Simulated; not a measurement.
# Single-point calculation of Cs

System: Cs (Cmmm, 5 atoms in the cell).
Method: DFT PBEsol, scalar-relativistic, plane waves, PAW, no spin polarisation.

The structure was made by swapping elements on the sites of another compound; it need not be a known phase. It belongs to a series of runs on one base structure; here: K -> Cs on all its sites, cell and atoms relaxed. Figures and captions count atoms from 1; the log counts them from 0 in places.

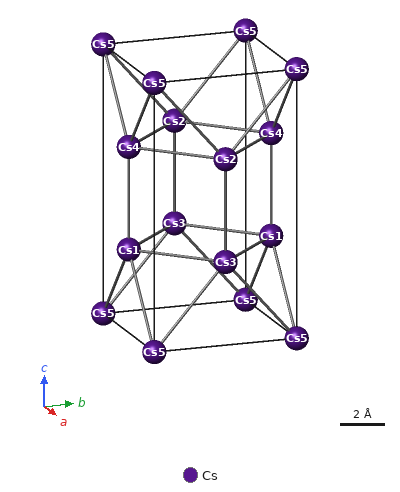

Fig. 1: The structure (ball-and-stick view of the cell of the calculation, seen slightly off an axis; atoms are numbered from 1 in the order of the input). An atom can appear more than once, as a periodic image. Near neighbours in the periodic cell (some may lie outside the picture): Cs has 7 Cs at 4.85 to 5.23 Å; Cs has 8 Cs at 5.23 Å.

## Input
```yaml
crystal:
  lattice:
    - [4.8683934175, -4.8612069055, 0.0]
    - [4.8683934175, 4.8612069055, 0.0]
    - [0.0, 0.0, 12.721937547]
  atoms:
    - { symbol: Cs, position: [0.5, 0.0, 0.3092481955] }
    - { symbol: Cs, position: [0.0, 0.5, 0.6907518045] }
    - { symbol: Cs, position: [0.0, 0.5, 0.3092481955] }
    - { symbol: Cs, position: [0.5, 0.0, 0.6907518045] }
    - { symbol: Cs, position: [0.0, 0.0, 0.0] }
basis:
  ecutwfc: 420
kpoints:
  mp_grid: { grid: [4, 4, 2] }
hamiltonian:
  xc: pbesol
scf:
  occupations: { method: gaussian, width: 0.1 }
output:
  forces: true
  stress: true
  eigenvalues: true
```

Run on 1 thread of Arm Neoverse V1, 24 GiB of memory available, shared host.

Run as:
```bash
dft run input.yaml --threads 1 --pin off --max-ram 2560MiB --backend cpu --events-out ev --progress --plain --runs-dir out
```

## What the program printed
```
Engine: dft, aarch64-unknown-linux-gnu
Pseudopotentials: kind: paw
Pseudopotential: Cs, paw, valence charge 9, recommended cutoff 420 eV (normal), Cs.paw
Functional definition: PBEsol
  exchange = pbesol_x
  correlation = pbesol_c
Crystal: 5 atoms, lattice volume = 602.162 Å³
Basis set: ecut = 420 eV, 11807 PW (Γ), exchange–correlation on 96×96×180 points (8 copies of the dense FFT grid, shifted against one another)
Bands: 28, of which v1, the nominal top of the filled ones, is band 23 counted from 1 (22 counted from 0)
Symmetry: 8 space group operations
Space group: Cmmm (ITA 65), of the structure as read, at distance tolerance 8.4e-5 Å
k-points: 14 of 32
Non-local potential: Cs, projectors of the file, l = 0: 3, l = 1: 2, l = 2: 2, l = 3: 2
PAW form: soft (Blöchl's): semilocal exchange-correlation on the pseudo side does not see the compensation charge
PAW frozen core: Cs, regenerated for the run's functional, and the local potential with it (the file was generated under x = pbe(κ = 0.804, μ = 0.2195149727645171), c = pbe(β = 0.06672455060314922))
PAW one-centre angular grid: Cs, 194 points (default); XC on 64 Gauss nodes
Initial density: superposition of atomic densities (neutral atoms: chi_scale 0, normalization atom), corrected by the library's trained network
Initial wavefunctions: pseudopotential atomic-orbital guess
Functional: x = pbesol(κ = 0.804, μ = 0.12345679012345678), c = pbesol(β = 0.046)
SCF iter   1: F=—  HF=-27928.491453 eV  |F-HF|=—  |Δ(HF+E_count)|=         —  Δρ=1.21e-3  dr2=4.55e-2  ethr=1.77e-3  ⟨swp⟩=9.4  Hψ=1930  notcnv=0
preconditioner: auto → LDOS  [metal: Δε(μ)=0.006 eV  Ē_g=1.257 eV  σ=0.100 eV  W_gap=0.04  n_scr=54 (ndim 8)  ℏωp=3.4 eV  f_vac=0.013  D(μ)=4.41/eV (n_scr^D=16)  β→1.0]
SCF iter   2: F=—  HF=-27928.489269 eV  |F-HF|=—  |Δ(HF+E_count)|=   2.18e-3  Δρ=3.20e-4  dr2=2.07e-3  ethr=1.01e-4  ⟨swp⟩=3.4  Hψ=863  notcnv=0  defer=1
preconditioner: auto → Kerker (q_TF=auto, 1.771 Å⁻¹)  [metal: Δε(μ)=0.020 eV  Ē_g=1.260 eV  σ=0.100 eV  W_gap=0.11  n_scr=54 (ndim 8)  ℏωp=3.4 eV  f_vac=0.009  D(μ)=4.63/eV (n_scr^D=16)  β→0.5]
SCF iter   3: F=—  HF=-27928.489247 eV  |F-HF|=—  |Δ(HF+E_count)|=   2.19e-5  Δρ=1.59e-4  dr2=8.48e-4  ethr=4.61e-6  ⟨swp⟩=2.6  Hψ=720  notcnv=0  defer=1
SCF iter   4: F=—  HF=-27928.489397 eV  |F-HF|=—  |Δ(HF+E_count)|=   1.50e-4  Δρ=6.02e-5  dr2=1.50e-4  ethr=1.89e-6  ⟨swp⟩=2.0  Hψ=425  notcnv=0  defer=1
SCF iter   5: F=—  HF=-27928.489403 eV  |F-HF|=—  |Δ(HF+E_count)|=   5.09e-6  Δρ=1.85e-5  dr2=9.98e-6  ethr=3.34e-7  ⟨swp⟩=2.1  Hψ=442  notcnv=0  defer=1
SCF iter   6: F=—  HF=-27928.489372 eV  |F-HF|=—  |Δ(HF+E_count)|=   3.01e-5  Δρ=6.82e-6  dr2=1.69e-6  ethr=2.22e-8  ⟨swp⟩=2.7  Hψ=709  notcnv=0  defer=1
SCF iter   7: F=—  HF=-27928.489373 eV  |F-HF|=—  |Δ(HF+E_count)|=   1.35e-7  Δρ=2.52e-6  dr2=2.19e-7  ethr=3.75e-9  ⟨swp⟩=2.0  Hψ=507  notcnv=0  defer=1
SCF iter   8: F=-27928.489373 eV  HF=-27928.489373 eV  |F-HF|=1.91e-9  |Δ(HF+E_count)|=   1.42e-8  Δρ=9.95e-7  dr2=2.21e-8  ethr=2.22e-10  ⟨swp⟩=11.1  Hψ=2036  notcnv=0
SCF 1 converged in 8 iterations: F = -27928.489373 eV  dr2 = 2.21e-8
  greatest PAW one-centre occupation: 0.931 electrons in one spin orbital (limit 2), on the Cs atom at site 3 (counted from 0), in its partial waves of l = 0
```

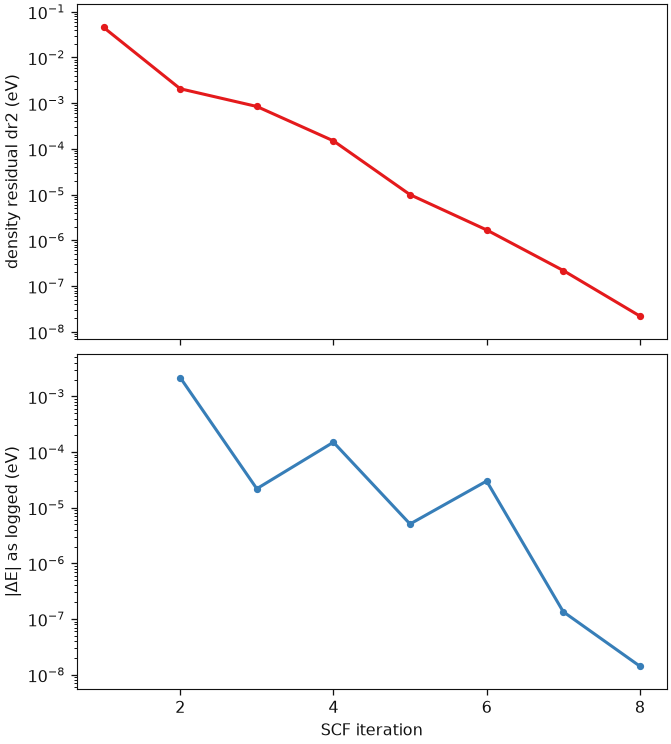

Fig. 2: Convergence of the self-consistent field: density residual dr2 and size of the energy change against the SCF iteration. The residual falls at every step.

```
SCF converged after 8 iterations
Free energy (F): -27928.489373 eV
Harris-Foulkes:  -27928.489373 eV  (|F-HF|=1.91e-9)
Internal energy: -27928.466386 eV  (E = F + TS)
E sigma→0 (E₀):  -27928.477879 eV
Entropy (-TS):   -0.022987 eV (-4.597 meV/atom)
Fermi energy:    1.988487 eV
--- Per-component energies (eV) ---
  E_band       = -476.716814
  E_kinetic    = 704.496341
  E_local      = -2132.114102  (includes V_loc(G=0)·N_el)
  E_nonlocal   = 156.658305
  E_hartree    = 762.237672
  E_xc         = -856.123569
  E_vxc        = -620.872696  (∫ρ·V_xc dr)
  E_paw        = -24917.977741  (= ΣΔE_a)
  E_vpaw       = -109.359773  (= ΣTr[D̂ρ^β])
  E_aug_tail   = -0.000006  (compensation charges beyond the density's cutoff)
  E_ewald      = -1646.364087
  E_core_change = 0.720800  (= ΣΔE_core)
  E_smearing   = -0.022987  (= −TS)
  E_closure    = 0.000000  (closes the sum)
  Σ components = -27928.489373   (vs F -27928.489373, Δ=0.00e0)
--- Forces (eV/Å), atoms counted from 1 ---
  atom   1  Cs     0.00000000    -0.00000000     0.00727079
  atom   2  Cs     0.00000000     0.00000000    -0.00727079
  atom   3  Cs     0.00000000     0.00000000     0.00727079
  atom   4  Cs     0.00000000     0.00000000    -0.00727079
  atom   5  Cs    -0.00000000     0.00000000     0.00000000
  max |Σ_I F_I| component: 2.60e-18 eV/Å
--- Stress (GPa, compression-positive) ---
        0.074889       0.000000       0.000000
        0.000000       0.079958       0.000000
        0.000000       0.000000       0.106588
  P = ⅓ Tr σ = 0.0871 GPa (0.871 kbar)
--- Band table (eV; the first three rows and the last of 14) ---
  k-point 0: bands = ["-22.0176", "-22.0121", "-21.9978", "-21.9930", "-21.9920", "-8.8952", "-8.8933", "-8.8765", "-8.8745", "-8.8698", "-8.8218", "-8.8174", "-8.7700", "-8.7699", "-8.7161", "-8.7058", "-8.6988", "-8.6977", "-8.6925", "-8.6914", "0.3227", "1.2482", "1.6952", "2.2255", "2.7297", "2.9587", "3.0876", "3.2144"]
  k-point 1: bands = ["-22.0170", "-22.0128", "-21.9978", "-21.9930", "-21.9918", "-8.8941", "-8.8900", "-8.8881", "-8.8823", "-8.8805", "-8.8170", "-8.7690", "-8.7689", "-8.7597", "-8.7437", "-8.7165", "-8.7023", "-8.7011", "-8.6894", "-8.6883", "0.5633", "0.7016", "2.2009", "2.3563", "2.5728", "2.8879", "3.1348", "3.1394"]
  k-point 2: bands = ["-22.0147", "-22.0093", "-22.0006", "-21.9958", "-21.9920", "-8.8727", "-8.8683", "-8.8637", "-8.8593", "-8.8494", "-8.8304", "-8.8091", "-8.7725", "-8.7623", "-8.7307", "-8.7288", "-8.7231", "-8.7221", "-8.7195", "-8.6987", "0.5933", "1.5256", "1.8457", "2.1545", "2.7568", "2.7669", "2.8493", "3.2326"]
  k-point 13: bands = ["-22.0074", "-22.0072", "-22.0025", "-22.0024", "-21.9924", "-8.9360", "-8.9211", "-8.9065", "-8.9001", "-8.8423", "-8.8419", "-8.8034", "-8.8033", "-8.7464", "-8.7106", "-8.7104", "-8.6872", "-8.6779", "-8.6779", "-8.6687", "1.9776", "1.9826", "2.1049", "2.3569", "2.3729", "2.3833", "2.4238", "2.4289"]
```

## Results in brief

- outcome: converged
- space group (tolerance 0.01 Å): Cmmm (65)
- electrons treated: 45
- free energy: −27928.4894 eV
- Fermi energy: 1.988 eV
- gap on the k-point mesh: none (metallic)
- pressure: 0.09 GPa
- largest force (length of the vector): 0.007 eV/Å
- wall time: 18 s
- peak memory: 0.66 GiB
